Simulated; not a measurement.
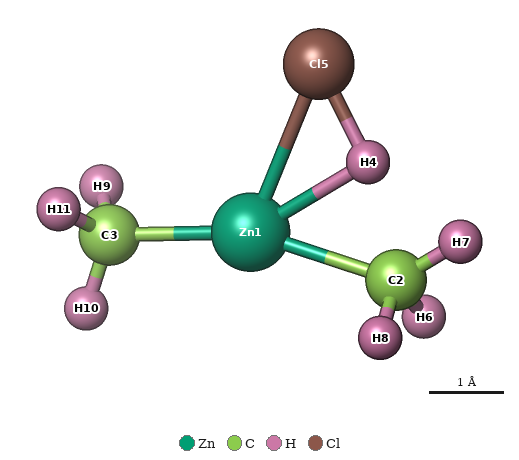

*The structure as given in the input (ball-and-stick view, seen at a tilt; atoms are numbered from 1 in the order of the input). Sticks mark near contacts.*

Geometry relaxation of C₂H₇ClZn

The run: geometry relaxation of C₂H₇ClZn. Method and program: RKS PBE0-D4/def2-SVP.

The input holds or restrains some coordinates. Figures and captions count atoms from 1; the log counts them from 0 in places.

Input file
```yaml
crystal:
  periodic: [false, false, false]
  atoms:
    - {symbol: Zn, position_ang: [-0.145200, -0.186900, -0.098800]}
    - {symbol: C, position_ang: [1.420900, 1.133500, 0.560100]}
    - {symbol: C, position_ang: [-1.096900, -1.761600, -0.950700]}
    - {symbol: H, position_ang: [-0.136700, 1.525700, 0.902300]}
    - {symbol: Cl, position_ang: [-1.613900, 1.566000, 1.031800]}
    - {symbol: H, position_ang: [1.948900, 1.368800, -0.366500]}
    - {symbol: H, position_ang: [1.427300, 2.070900, 1.118600]}
    - {symbol: H, position_ang: [2.066300, 0.471000, 1.140500]}
    - {symbol: H, position_ang: [-1.799500, -1.419800, -1.704000]}
    - {symbol: H, position_ang: [-0.410200, -2.452500, -1.426600]}
    - {symbol: H, position_ang: [-1.660900, -2.315000, -0.206700]}
basis:
  gaussian: {orbitals: def2-SVP}
hamiltonian: {xc: pbe0, dispersion: d4}
relax: {f_tol: 0.04, max_steps: 150, escape_saddle: false, constraints: [{distance: [0, 4]}, {distance: [1, 3]}, {distance: [0, 1]}, {distance: [3, 4]}]}
```

Run as:
```bash
dft run in.yaml --threads 8 --pin off --events-out ev --progress --plain --max-ram 19148MiB
```

Log
```
Functional definition: PBE0
  name "PBE0"
  cite "Adamo & Barone, J. Chem. Phys. 110, 6158 (1999) doi:10.1063/1.478522"
  cite "Perdew, Burke & Ernzerhof, Phys. Rev. Lett. 77, 3865 (1996) doi:10.1103/PhysRevLett.77.3865"
  parent pbe
  parameter a = 0.25
  parameter kappa = 0.804
  parameter beta = 0.06672455060314922
  exchange = (1 - a)*pbe_x(kappa = kappa, mu = beta*pi^2/3) + a*exact_x
  correlation = pbe_c(beta = beta)
1197 factors; integrals over basis functions are off by at most 2.7e-4 eV
mean field evaluation 1: about -63094.0754 eV, gradient 6.6e1 eV
mean field evaluation 2: about -63088.1528 eV, gradient 8.1e1 eV
mean field evaluation 4: about -63104.0906 eV, gradient 2.9e0 eV
mean field evaluation 8: about -63104.1739 eV, gradient 5.8e-2 eV
mean field evaluation 16: about -63104.1739 eV, gradient 6.6e-5 eV
mean field -63104.17388453 eV, -2319.0356167111 hartree, gradient 6.6e-5 eV, S^2 0.000000; 0 other end points of the search recorded, 0 dependent functions left out
the calculation of the forces begins
reference -63104.17391661 eV, -2319.0356178900 hartree; 33, 33 occupied and 79, 79 virtual orbitals, 1197 factors
relax step   1: F+E_penalty+E_count = -63104.33832748 eV  Δ(F+E_penalty+E_count) = +0.000e0 eV  max|allowed force component| = 9.877e-1 eV/Å  Δτ_max = 0.0000 Å  (26 SCF iters, accepted)
  distance Zn 0 - Cl 4 held at 2.551077 Å   reaction = -2.0529e-1 eV/Å
  distance C 1 - H 3 held at 1.642267 Å   reaction = +2.8777e-1 eV/Å
  distance Zn 0 - C 1 held at 2.151807 Å   reaction = +2.7282e-1 eV/Å
  distance H 3 - Cl 4 held at 1.483413 Å   reaction = +5.5803e-1 eV/Å
these checks for a lower state are left out or cut short: starts, cluster_reference, orbital_swaps, neighbouring_geometries, increment
1197 factors; integrals over basis functions are off by at most 2.9e-4 eV
mean field -63104.25328147 eV, -2319.0385344950 hartree, gradient 1.4e-5 eV, S^2 0.000000; 0 other end points of the search recorded, 0 dependent functions left out
the calculation of the forces begins
reference -63104.25331343 eV, -2319.0385356695 hartree; 33, 33 occupied and 79, 79 virtual orbitals, 1197 factors
relax step   2: F+E_penalty+E_count = -63104.41898917 eV  Δ(F+E_penalty+E_count) = -8.066e-2 eV  max|allowed force component| = 4.323e-1 eV/Å  Δτ_max = 0.0599 Å  (30 SCF iters, accepted)
  distance Zn 0 - Cl 4 held at 2.551077 Å   reaction = -1.2855e-1 eV/Å
  distance C 1 - H 3 held at 1.642267 Å   reaction = +2.3819e-1 eV/Å
  distance Zn 0 - C 1 held at 2.151807 Å   reaction = +4.5892e-1 eV/Å
  distance H 3 - Cl 4 held at 1.483413 Å   reaction = +4.3323e-1 eV/Å
these checks for a lower state are left out or cut short: starts, cluster_reference, orbital_swaps, neighbouring_geometries, increment
1197 factors; integrals over basis functions are off by at most 2.9e-4 eV
mean field -63104.26357813 eV, -2319.0389128903 hartree, gradient 1.4e-5 eV, S^2 0.000000; 0 other end points of the search recorded, 0 dependent functions left out
the calculation of the forces begins
reference -63104.26361007 eV, -2319.0389140638 hartree; 33, 33 occupied and 79, 79 virtual orbitals, 1197 factors
relax step   3: F+E_penalty+E_count = -63104.42980705 eV  Δ(F+E_penalty+E_count) = -1.082e-2 eV  max|allowed force component| = 4.968e-2 eV/Å  Δτ_max = 0.0534 Å  (30 SCF iters, accepted)
  distance Zn 0 - Cl 4 held at 2.551077 Å   reaction = -2.1174e-3 eV/Å
  distance C 1 - H 3 held at 1.642267 Å   reaction = +2.1193e-1 eV/Å
  distance Zn 0 - C 1 held at 2.151807 Å   reaction = +6.0815e-1 eV/Å
  distance H 3 - Cl 4 held at 1.483413 Å   reaction = +2.7907e-1 eV/Å
these checks for a lower state are left out or cut short: starts, cluster_reference, orbital_swaps, neighbouring_geometries, increment
1197 factors; integrals over basis functions are off by at most 2.9e-4 eV
mean field evaluation 32: about -63104.1941 eV, gradient 2.5e-3 eV
mean field -63104.26529215 eV, -2319.0389758793 hartree, gradient 1.4e-5 eV, S^2 0.000000; 0 other end points of the search recorded, 0 dependent functions left out
the calculation of the forces begins
reference -63104.26532411 eV, -2319.0389770538 hartree; 33, 33 occupied and 79, 79 virtual orbitals, 1197 factors
relax step   4: F+E_penalty+E_count = -63104.43127401 eV  Δ(F+E_penalty+E_count) = -1.467e-3 eV  max|allowed force component| = 2.477e-2 eV/Å  Δτ_max = 0.0256 Å  (30 SCF iters, accepted)
```

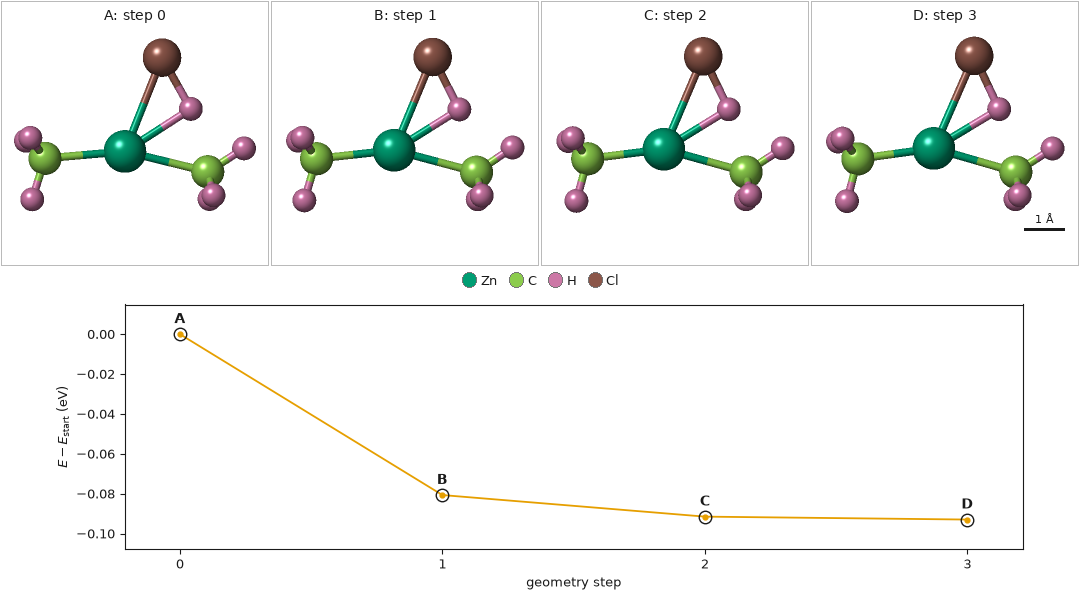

*Frames of the restrained relaxation (ball-and-stick view, seen on its broad side) above the curves, on which the letters mark them (the first geometry is step 0 here and step 1 in the log).*

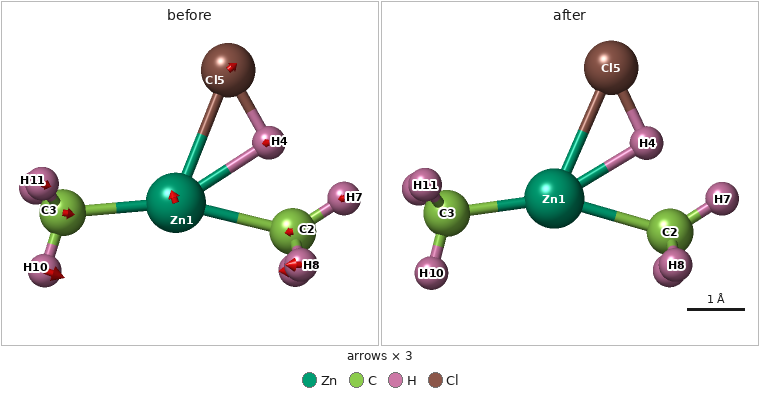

*Before (left) and after (right) the restrained relaxation, at one scale (ball-and-stick view, seen on its broad side). The red arrows give the displacements, magnified 3 times.*

H10 moves most after the best rigid fit: 0.13 Å. Largest moves by element: H 0.13 Å, Zn 0.08 Å, C 0.07 Å, Cl 0.07 Å. Distances before and after: Zn1–C3 2.028 → 1.939 Å, Zn1–H4 1.984 → 1.927 Å, C3–H10 1.084 → 1.100 Å, C2–H6 1.092 → 1.103 Å. Among the angles that change: C2–Zn1–C3 161.2° → 156.0°, C3–Zn1–Cl5 116.7° → 121.6°, C3–Zn1–H4 152.2° → 156.9°. Over 3 geometry steps the energy falls by 0.093 eV. The largest force component left free by the constraints goes from 0.99 to 0.025 eV/Å. (Atoms are counted from 1 in the order of the input.)

```
  distance Zn 0 - Cl 4 held at 2.551077 Å   reaction = -7.3059e-3 eV/Å
  distance C 1 - H 3 held at 1.642267 Å   reaction = +2.1942e-1 eV/Å
  distance Zn 0 - C 1 held at 2.151807 Å   reaction = +6.2719e-1 eV/Å
  distance H 3 - Cl 4 held at 1.483413 Å   reaction = +2.7405e-1 eV/Å
1197 factors; integrals over basis functions are off by at most 2.9e-4 eV
mean field -63104.26529215 eV, -2319.0389758793 hartree, gradient 1.4e-5 eV, S^2 0.000000; 1 other end points of the search recorded, 0 dependent functions left out
the calculation of the forces begins
reference -63104.26532411 eV, -2319.0389770538 hartree; 33, 33 occupied and 79, 79 virtual orbitals, 1197 factors
Total energy: -63104.43130597 eV, -2319.0450767747 hartree
Atom 0 at    -0.223914    -0.172691    -0.084811 Å, force     0.482347     0.376963     0.184442 eV/Å
Atom 1 at     1.400665     1.093592     0.537719 Å, force    -0.674323    -0.305761    -0.128804 eV/Å
Atom 2 at    -1.046615    -1.713608    -0.926785 Å, force    -0.024771    -0.013777    -0.006241 eV/Å
Atom 3 at    -0.154604     1.490839     0.884665 Å, force    -0.060775    -0.029744    -0.014146 eV/Å
Atom 4 at    -1.620596     1.623985     1.068111 Å, force     0.271465    -0.007349    -0.023102 eV/Å
Atom 5 at     1.898227     1.301641    -0.423919 Å, force    -0.008089    -0.003508     0.011029 eV/Å
Atom 6 at     1.410080     2.044220     1.100419 Å, force     0.006080    -0.012152    -0.007954 eV/Å
Atom 7 at     2.015065     0.387238     1.120159 Å, force    -0.008809     0.007761    -0.006831 eV/Å
Atom 8 at    -1.756463    -1.382355    -1.701432 Å, force     0.009540    -0.014391     0.001926 eV/Å
Atom 9 at    -0.307802    -2.381699    -1.394608 Å, force    -0.000430     0.006349     0.003977 eV/Å
Atom 10 at    -1.613942    -2.291059    -0.179516 Å, force     0.007765    -0.004391    -0.014297 eV/Å
Dipole moment:     0.390029    -0.116530    -0.096070 e Å
```

Trajectory as extended XYZ (Å, eV, eV/Å), 4 frames, from step=1 to step=4
```
11
Properties=species:S:1:pos:R:3:forces:R:3 step=1 energy=-63104.33833
Zn   -0.1452   -0.1869   -0.0988   -0.0961  -0.2657  -0.1466
C     1.4209    1.1335    0.5601   -0.6430  -0.5990  -0.3191
C    -1.0969   -1.7616   -0.9507    0.7402   0.9877   0.5230
H    -0.1367    1.5257    0.9023   -0.3049  -0.1657  -0.0718
Cl   -1.6139    1.5660    1.0318    0.4209   0.0896   0.0215
H     1.9489    1.3688   -0.3665    0.0750   0.0570  -0.4051
H     1.4273    2.0709    1.1186   -0.1780   0.4340   0.2733
H     2.0663    0.4710    1.1405    0.1277  -0.3271   0.2379
H    -1.7995   -1.4198   -1.7040   -0.3312   0.3043  -0.3579
H    -0.4102   -2.4525   -1.4266    0.4456  -0.3207  -0.2345
H    -1.6609   -2.3150   -0.2067   -0.2562  -0.1945   0.4793
11
Properties=species:S:1:pos:R:3:forces:R:3 step=2 energy=-63104.41899
Zn   -0.1811   -0.1883   -0.0970    0.3078   0.0929   0.0304
C     1.4135    1.1064    0.5443   -0.6096  -0.3712  -0.1735
C    -1.0674   -1.7357   -0.9379    0.2920   0.4323   0.2320
H    -0.1462    1.4922    0.8843   -0.2076  -0.0736  -0.0292
Cl   -1.6182    1.5844    1.0433    0.3553   0.0312  -0.0063
H     1.9294    1.3400   -0.3999   -0.0222  -0.0014  -0.0630
H     1.3885    2.0526    1.1097   -0.0070   0.0811   0.0485
H     2.0474    0.4271    1.1349   -0.0136  -0.0575   0.0326
H    -1.7740   -1.3724   -1.6948   -0.0924   0.0074  -0.0855
H    -0.3590   -2.4238   -1.4145    0.0762  -0.0633  -0.0452
H    -1.6327   -2.2823   -0.1724   -0.0791  -0.0780   0.0592
11
Properties=species:S:1:pos:R:3:forces:R:3 step=3 energy=-63104.42981
Zn   -0.2060   -0.1819   -0.0916    0.4563   0.3863   0.1936
C     1.4044    1.0978    0.5402   -0.6490  -0.2922  -0.1250
C    -1.0511   -1.7152   -0.9273    0.0260   0.0290   0.0144
H    -0.1555    1.4829    0.8796   -0.0747  -0.0284  -0.0104
Cl   -1.6237    1.6022    1.0550    0.2796   0.0083  -0.0152
H     1.9038    1.3114   -0.4197   -0.0054  -0.0101   0.0234
H     1.4071    2.0490    1.1045   -0.0118  -0.0497  -0.0295
H     2.0220    0.3956    1.1250   -0.0099   0.0141  -0.0189
H    -1.7612   -1.3706   -1.6957    0.0058  -0.0321  -0.0012
H    -0.3209   -2.3901   -1.3984   -0.0200  -0.0094  -0.0036
H    -1.6188   -2.2811   -0.1716    0.0031  -0.0157  -0.0276
11
Properties=species:S:1:pos:R:3:forces:R:3 step=4 energy=-63104.43127
Zn   -0.2239   -0.1727   -0.0848    0.4823   0.3770   0.1844
C     1.4007    1.0936    0.5377   -0.6743  -0.3058  -0.1288
C    -1.0466   -1.7136   -0.9268   -0.0248  -0.0138  -0.0062
H    -0.1546    1.4908    0.8847   -0.0608  -0.0297  -0.0141
Cl   -1.6206    1.6240    1.0681    0.2715  -0.0073  -0.0231
H     1.8982    1.3016   -0.4239   -0.0081  -0.0035   0.0110
H     1.4101    2.0442    1.1004    0.0061  -0.0122  -0.0080
H     2.0151    0.3872    1.1202   -0.0088   0.0078  -0.0068
H    -1.7565   -1.3824   -1.7014    0.0095  -0.0144   0.0019
H    -0.3078   -2.3817   -1.3946   -0.0004   0.0063   0.0040
H    -1.6139   -2.2911   -0.1795    0.0078  -0.0044  -0.0143
```

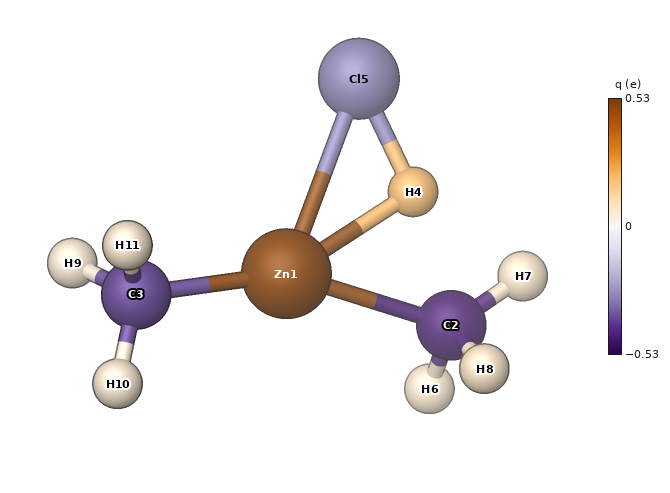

*Mulliken charges, as the colour of each atom (ball-and-stick view, seen at a tilt; atoms are numbered from 1 in the order of the input).*

By element: Zn +0.51, C −0.47 to −0.38, H +0.06 to +0.22 and Cl −0.31 e.

Summary

| quantity | value |
| --- | --- |
| outcome | converged under the restraints of the input |
| total energy | −63104.4313 eV |
| mean-field energy | −63104.2653 eV |
| dispersion energy | −0.1660 eV |
| SCF solution under orbital rotations | stable |
| largest force (length of the vector) at the end, held atoms and coordinates included | 0.752 eV/Å |
| dipole moment | 2.01 D |
| hardware | 8 threads of Arm Neoverse V1, 23 GiB of memory available, shared host |
| wall time | 6 s (CPU time 39 s) |
| peak memory | 0.28 GiB |
